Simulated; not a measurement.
# CH3+ (triplet): correlated methods under varied settings at scale of all distances = 2.377

What do other methods and options give for CH3+ (triplet) at this geometry, and how long do they take?

Computed with an electronic-structure code, Gaussian basis. Level: the settings change from run to run.

11 further runs of the same task are left out: 9 that didn't finish, 2 set aside as unsound or not needed. Runs told in other sessions of the task aren't counted.

## 1. The system

The geometry derives from a PBE0/def2-TZVP stationary point (not a proven minimum). All distances are scaled together.

4 atoms, charge 1, spin multiplicity 3.

Atoms are counted from 1 here; the program's logs count them from 0.

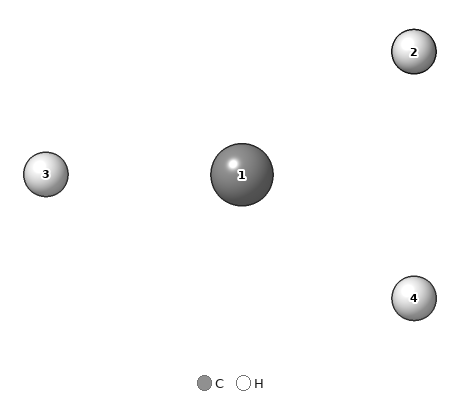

The structure; carbon grey, hydrogen white; atoms are numbered from 1 in the order of the file.

## 2. CASSCF(2,7)/6-31G

in.yaml reads:

```yaml
crystal:
  periodic: [false, false, false]
  atoms:
    - {symbol: C, position_ang: [0.000000, 0.000000, 0.130221]}
    - {symbol: H, position_ang: [0.000000, 1.624582, -2.128012]}
    - {symbol: H, position_ang: [0.000000, 0.000000, 2.704303]}
    - {symbol: H, position_ang: [0.000000, -1.624582, -2.128012]}
basis:
  gaussian: {orbitals: 6-31G}
total_charge: 1
magnetization: {spin_polarized: false, initial_magnetization: 2}
correlation: {active_space: {window: {electrons: 2, orbitals: 7}}}
scf: {lower_state_search: off}
```

Started as:

```
$ dft run in.yaml --threads 1 --pin off --events-out ev --progress --plain --max-ram 2393MiB
```

What it wrote:

```text
Functional definition: HF
  name "HF"
  cite "Fock, Z. Phys. 61, 126 (1930) doi:10.1007/BF01340294"
  parent pbe
  exchange = exact_x
  correlation = 0
these checks for a lower state are left out or cut short: stability, starts, cluster_reference, orbital_swaps, neighbouring_geometries, increment
224 factors; integrals over basis functions are off by at most 2.3e-4 eV
mean field evaluation 1: about -1042.7120 eV, gradient 3.2e1 eV
mean field evaluation 2: about -1042.7129 eV, gradient 3.2e1 eV
mean field evaluation 4: about -1049.4950 eV, gradient 1.1e1 eV
mean field evaluation 8: about -1050.0751 eV, gradient 8.3e0 eV
mean field evaluation 16: about -1052.8408 eV, gradient 9.7e-6 eV
mean field -1052.84081657 eV, -38.6911863677 hartree, gradient 5.1e-6 eV, S^2 2.000000; 0 other end points of the search recorded, 0 dependent functions left out
reference -1052.84081657 eV, -38.6911863677 hartree; 5, 3 occupied and 10, 12 virtual orbitals, 224 factors
state -1052.84105295 eV, -38.6911950545 hartree
Total energy: -1052.84105295 eV, -38.6911950545 hartree
Checks for a lower state left out: stability, starts, cluster_reference, orbital_swaps, neighbouring_geometries, increment
```

Run time: 0.15 s. Hardware: 1 thread of Arm Neoverse V1, shared host.

From the report: 49 determinants; active occupations 1.00, 1.00, 0.00, 0.00, 0.00, 0.00, 0.00.

## 3. CASSCF(6,5)/6-31++G**

Edit in.yaml of step 2 so:

```diff
@@ -8,6 +8,6 @@
 basis:
-  gaussian: {orbitals: 6-31G}
+  gaussian: {orbitals: "6-31++G**"}
 total_charge: 1
 magnetization: {spin_polarized: false, initial_magnetization: 2}
-correlation: {active_space: {window: {electrons: 2, orbitals: 7}}}
-scf: {lower_state_search: off}
+correlation: {active_space: {window: {electrons: 6, orbitals: 5}}}
+output: {forces: true}
```

The command is unchanged.

What it wrote, shortened:

```text
Functional definition: HF
  name "HF"
  cite "Fock, Z. Phys. 61, 126 (1930) doi:10.1007/BF01340294"
  parent pbe
[...]
333 factors; integrals over basis functions are off by at most 7.2e-4 eV
[...]
mean field -1052.95260176 eV, -38.6952943977 hartree, gradient 5.3e-6 eV, S^2 2.000000; 14 other end points of the search recorded, 0 dependent functions left out
reference -1052.95260176 eV, -38.6952943977 hartree; 5, 3 occupied and 32, 34 virtual orbitals, 333 factors
state -1055.62525319 eV, -38.7935125261 hartree
[...]
Total energy: -1055.62525319 eV, -38.7935125261 hartree
Atom 0 at     0.000000     0.000000     0.130221 Å, force    -0.000000    -0.000000     0.576789 eV/Å
Atom 1 at     0.000000     1.624582    -2.128012 Å, force     0.000000     0.006255     0.056514 eV/Å
Atom 2 at     0.000000     0.000000     2.704303 Å, force     0.000000     0.000000    -0.689817 eV/Å
Atom 3 at     0.000000    -1.624582    -2.128012 Å, force     0.000000    -0.006255     0.056514 eV/Å
Dipole moment:    -0.000000     0.000000     0.276670 e Å
```

Run time: 0.88 s. Hardware: 1 thread of Arm Neoverse V1, shared host.

From the report: 100 determinants; active occupations 2.00, 1.47, 1.00, 1.00, 0.54.

## 4. BCCD(T) on ROHF/def2-mTZVP

Edit in.yaml of step 3 so:

```diff
@@ -8,6 +8,6 @@
 basis:
-  gaussian: {orbitals: "6-31++G**"}
+  gaussian: {orbitals: def2-mTZVP}
 total_charge: 1
 magnetization: {spin_polarized: false, initial_magnetization: 2}
-correlation: {active_space: {window: {electrons: 6, orbitals: 5}}}
-output: {forces: true}
+correlation: {method: bccd_t, electrons: valence}
+accuracy: high
```

Same command.

What it wrote, shortened:

```text
Functional definition: HF
  name "HF"
  cite "Fock, Z. Phys. 61, 126 (1930) doi:10.1007/BF01340294"
  parent pbe
[...]
521 factors; integrals over basis functions are off by at most 4.1e-9 eV
[...]
mean field -1053.18328187 eV, -38.7037717356 hartree, gradient 2.1e-8 eV, S^2 2.000000; 24 other end points of the search recorded, 0 dependent functions left out
[...]
determinant -1053.18328187 eV, -38.7037717356 hartree, with singles and doubles -1057.81165969 eV, -38.8738614832 hartree
determinant -1052.01014634 eV, -38.6606598001 hartree, with singles and doubles -1057.04272244 eV, -38.8456035603 hartree
determinant -1051.90814197 eV, -38.6569112083 hartree, with singles and doubles -1057.03532369 eV, -38.8453316612 hartree
determinant -1051.84657234 eV, -38.6546485661 hartree, with singles and doubles -1056.83986065 eV, -38.8381485271 hartree
[...]
determinant -1051.54970301 eV, -38.6437388197 hartree, with singles and doubles -1057.74710299 eV, -38.8714890680 hartree
determinant -1051.51385096 eV, -38.6424212812 hartree, with singles and doubles -1057.65687748 eV, -38.8681733418 hartree
unrestricted determinant -1055.94735945 eV, -38.8053497130 hartree, S^2 3.0052
1 core orbitals not correlated: weight in the atoms' cores, before any rotation towards them, 1.000 or more for the frozen orbitals, at most 0.000 for the correlated occupied ones
reference -1053.18328187 eV, -38.7037717356 hartree; 4, 2 occupied and 23, 25 virtual orbitals, 521 factors
second order -2.85964461 eV of doubles, -0.00262874 eV of singles
cycle   1  -4.84215774 eV  change   -2.4e-1 eV  update   1.2e-1
[...]
cycle  71  -4.67493035 eV  change  -4.5e-10 eV  update  3.2e-10
perturbative correction -0.08053401 eV, -0.0029595704 hartree
WARN: these amplitudes may be one of several solutions (largest doubles amplitude 0.16, level shift 3.21 eV)
Total energy: -1057.93874623 eV, -38.8785318275 hartree
```

It took 6.5 s on 1 thread of Arm Neoverse V1, shared host.

From the report: correlation -4.7555 eV; largest double amplitude 0.16. The report flags that the cluster equations may have other roots.

## 5. NEVPT4(SD)(2,7)/cc-pVDZ

Edit in.yaml of step 4 so:

```diff
@@ -8,6 +8,5 @@
 basis:
-  gaussian: {orbitals: def2-mTZVP}
+  gaussian: {orbitals: cc-pVDZ}
 total_charge: 1
 magnetization: {spin_polarized: false, initial_magnetization: 2}
-correlation: {method: bccd_t, electrons: valence}
-accuracy: high
+correlation: {method: fic_nevpt4_sd, electrons: valence, active_space: {window: {electrons: 2, orbitals: 7}}}
```

Same command.

What it wrote, shortened:

```text
Functional definition: HF
  name "HF"
  cite "Fock, Z. Phys. 61, 126 (1930) doi:10.1007/BF01340294"
  parent pbe
[...]
262 factors; integrals over basis functions are off by at most 6.5e-4 eV
[...]
mean field -1053.08245515 eV, -38.7000664217 hartree, gradient 1.1e-6 eV, S^2 2.000000; 11 other end points of the search recorded, 0 dependent functions left out
reference -1053.08245515 eV, -38.7000664217 hartree; 5, 3 occupied and 24, 26 virtual orbitals, 262 factors
state -1053.08333488 eV, -38.7000987513 hartree
state -1053.08333488 eV, -38.7000987513 hartree; corrected -1056.10681397 eV, -38.8112095586 hartree
state -1051.82919599 eV, -38.6540099970 hartree
state -1051.82919599 eV, -38.6540099970 hartree; corrected -1056.01486871 eV, -38.8078306327 hartree
state -1053.08333488 eV, -38.7000987513 hartree; corrected -1056.10681397 eV, -38.8112095586 hartree
state -1051.71826013 eV, -38.6499331797 hartree
state -1051.71826013 eV, -38.6499331797 hartree; corrected -1056.78291994 eV, -38.8360559947 hartree
state -1051.71826013 eV, -38.6499331797 hartree; corrected -1056.78291994 eV, -38.8360559947 hartree
state -1051.71922956 eV, -38.6499688055 hartree
state -1051.71922956 eV, -38.6499688055 hartree; corrected -1055.43037104 eV, -38.7863507393 hartree
state -1051.71826013 eV, -38.6499331797 hartree; corrected -1056.78291994 eV, -38.8360559947 hartree
the orbitals are reached from a further start. From the first start the search ends at -1053.08333488 eV, -38.7000987513 hartree
WARN: 3 active orbitals are nearly empty or full. The corrections depend on them more than the energy does, and are more stable in an active space without them
WARN: the results are in doubt because another end's mean lies 1.365 eV lower, and its corrected mean 0.676 eV higher
Total energy: -1056.78291994 eV, -38.8360559947 hartree
In doubt: another end's mean lies 1.365 eV lower, and its corrected mean 0.676 eV higher
```

It took 8.5 s on 1 thread of Arm Neoverse V1, shared host.

From the report: 24 determinants; active occupations 1.00, 1.00, 0.00, 0.00, 0.00, 0.00, 0.00. The program marks this result as in doubt; its last lines say why.

## 6. MRCISD+Q(8,7)/cc-pVDZ

Edit in.yaml of step 5 so:

```diff
@@ -11,2 +11,3 @@
 magnetization: {spin_polarized: false, initial_magnetization: 2}
-correlation: {method: fic_nevpt4_sd, electrons: valence, active_space: {window: {electrons: 2, orbitals: 7}}}
+correlation: {method: fic_mrcisd_q, electrons: all, active_space: {window: {electrons: 8, orbitals: 7}, states: [{multiplicity: 3, weights: [0.5, 1]}, {multiplicity: 5, weights: [1]}], root: 1}}
+scf: {lower_state_search: light}
```

Same command.

What it wrote, shortened:

```text
Functional definition: HF
  name "HF"
  cite "Fock, Z. Phys. 61, 126 (1930) doi:10.1007/BF01340294"
  parent pbe
[...]
470 factors; integrals over basis functions are off by at most 1.3e-7 eV
[...]
mean field -1053.08251098 eV, -38.7000684737 hartree, gradient 1.1e-6 eV, S^2 2.000000; 11 other end points of the search recorded, 0 dependent functions left out
reference -1053.08251098 eV, -38.7000684737 hartree; 5, 3 occupied and 24, 26 virtual orbitals, 470 factors
state -1056.30685122 eV, -38.8185607917 hartree
state -1056.27520405 eV, -38.8173977796 hartree
contracted CI cycle   1: correlation 0.00000000 eV, 0.0000000000 hartree, residual 8.93e0 eV
contracted CI cycle   2: correlation -1.32251540 eV, -0.0486015446 hartree, residual 2.40e0 eV
contracted CI cycle   3: correlation -1.44920873 eV, -0.0532574385 hartree, residual 1.10e0 eV
contracted CI cycle   4: correlation -1.47436238 eV, -0.0541818183 hartree, residual 5.00e-1 eV
[...]
contracted CI cycle   7: correlation -1.49367142 eV, -0.0548914122 hartree, residual 2.18e-2 eV
contracted CI cycle   8: correlation -1.49368219 eV, -0.0548918079 hartree, residual 9.56e-3 eV
contracted CI cycle   9: correlation -1.49368407 eV, -0.0548918771 hartree, residual 3.81e-3 eV
contracted CI cycle  10: correlation -1.49368437 eV, -0.0548918881 hartree, residual 1.76e-3 eV
contracted CI cycle  11: correlation -1.49368445 eV, -0.0548918912 hartree, residual 9.44e-4 eV
state -1056.28041979 eV, -38.8175894549 hartree; corrected -1057.84008182 eV, -38.8749059772 hartree
state -1056.28638424 eV, -38.8178086442 hartree; corrected -1057.84960949 eV, -38.8752561124 hartree
state -1056.27830096 eV, -38.8175115892 hartree; corrected -1057.84040829 eV, -38.8749179746 hartree
state -1056.28041979 eV, -38.8175894549 hartree; corrected -1057.84008182 eV, -38.8749059772 hartree
WARN: the results are in doubt because another end's mean lies 0.011 eV lower, and its corrected mean 0.004 eV higher
Total energy: -1057.84040829 eV, -38.8749179746 hartree
In doubt: another end's mean lies 0.011 eV lower, and its corrected mean 0.004 eV higher
```

It took 19 s on 1 thread of Arm Neoverse V1, shared host.

From the report: 600 determinants; active occupations (of the averaged states) 2.00, 1.95, 1.08, 1.00, 0.97, 0.62, 0.39. Mind the lines of doubt at the end of the log.

## 7. NEVPT2(4,9)/cc-pVDZ

in.yaml reads:

```yaml
crystal:
  periodic: [false, false, false]
  atoms:
    - {symbol: C, position_ang: [0.000000, 0.000000, 0.130221]}
    - {symbol: H, position_ang: [0.000000, 1.624582, -2.128012]}
    - {symbol: H, position_ang: [0.000000, 0.000000, 2.704303]}
    - {symbol: H, position_ang: [0.000000, -1.624582, -2.128012]}
basis:
  gaussian: {orbitals: cc-pVDZ}
total_charge: 1
magnetization: {spin_polarized: false, initial_magnetization: 2}
correlation: {method: sc_nevpt2, electrons: outside_noble_gas, active_space: {window: {electrons: 4, orbitals: 9}, states: [{multiplicity: 3, weights: [0.5, 1, 0.5]}]}}
```

The command is unchanged.

What it wrote, shortened:

```text
Functional definition: HF
  name "HF"
  cite "Fock, Z. Phys. 61, 126 (1930) doi:10.1007/BF01340294"
  parent pbe
[...]
470 factors; integrals over basis functions are off by at most 1.3e-7 eV
[...]
mean field -1053.08251098 eV, -38.7000684737 hartree, gradient 1.1e-6 eV, S^2 2.000000; 11 other end points of the search recorded, 0 dependent functions left out
reference -1053.08251098 eV, -38.7000684737 hartree; 5, 3 occupied and 24, 26 virtual orbitals, 470 factors
state -1055.86090039 eV, -38.8021724010 hartree
state -1055.77556640 eV, -38.7990364348 hartree
state -1055.75766052 eV, -38.7983784060 hartree
state -1055.86090039 eV, -38.8021724010 hartree; corrected -1057.10457374 eV, -38.8478765536 hartree
state -1055.77556640 eV, -38.7990364348 hartree; corrected -1057.02029116 eV, -38.8447792262 hartree
[...]
state -1055.77556640 eV, -38.7990364348 hartree; corrected -1057.02029116 eV, -38.8447792262 hartree
state -1055.75766052 eV, -38.7983784060 hartree; corrected -1057.00833757 eV, -38.8443399396 hartree
state -1055.87655190 eV, -38.8027475836 hartree
state -1055.74662774 eV, -38.7979729588 hartree
state -1055.64365146 eV, -38.7941886503 hartree
state -1055.87655190 eV, -38.8027475836 hartree; corrected -1057.12923938 eV, -38.8487829991 hartree
state -1055.74662774 eV, -38.7979729588 hartree; corrected -1056.98968757 eV, -38.8436545650 hartree
state -1055.64365146 eV, -38.7941886503 hartree; corrected -1056.87947858 eV, -38.8396044591 hartree
state -1055.86090039 eV, -38.8021724010 hartree; corrected -1057.10457374 eV, -38.8478765536 hartree
state -1055.77556640 eV, -38.7990364348 hartree; corrected -1057.02029116 eV, -38.8447792262 hartree
state -1055.75766052 eV, -38.7983784060 hartree; corrected -1057.00833757 eV, -38.8443399396 hartree
Total energy: -1057.03837341 eV, -38.8454437364 hartree
```

Run time: 35 s. Hardware: 1 thread of Arm Neoverse V1, shared host.

From the report: 336 determinants; active occupations (of the averaged states) 1.17, 0.96, 0.91, 0.75, 0.11, 0.10, 0.00, 0.00, 0.00.

## 8. The runs in one table

 † marks a result that the program doubts.

```csv
level,correlated,functions,energy (eV),time
"CASSCF(2,7)/6-31G",,15,-1052.8411,0.15 s
"CASSCF(6,5)/6-31++G**",,37,-1055.6253,0.88 s
BCCD(T) on ROHF/def2-mTZVP †,valence,28,-1057.9387,6.5 s
"NEVPT4(SD)(2,7)/cc-pVDZ †",valence,29,-1056.7829,8.5 s
"MRCISD+Q(8,7)/cc-pVDZ (excited root 1 of an average) †",all,29,-1057.8404,19 s
"NEVPT2(4,9)/cc-pVDZ (mean of several states)",outside noble gas,29,-1057.0384,35 s
```

## 9. Outcome

| quantity | value |
| --- | --- |
| runs | 6 |
| quickest | CASSCF(2,7)/6-31G, 0.15 s |
| slowest | NEVPT2(4,9)/cc-pVDZ (mean of several states), 35 s |

In words: Total energies in different bases, with other cores or another treatment of relativity can't be set against each other. NEVPT2(4,9)/cc-pVDZ (mean of several states) took 234 times as long as CASSCF(2,7)/6-31G; the jobs differ in more than the method.
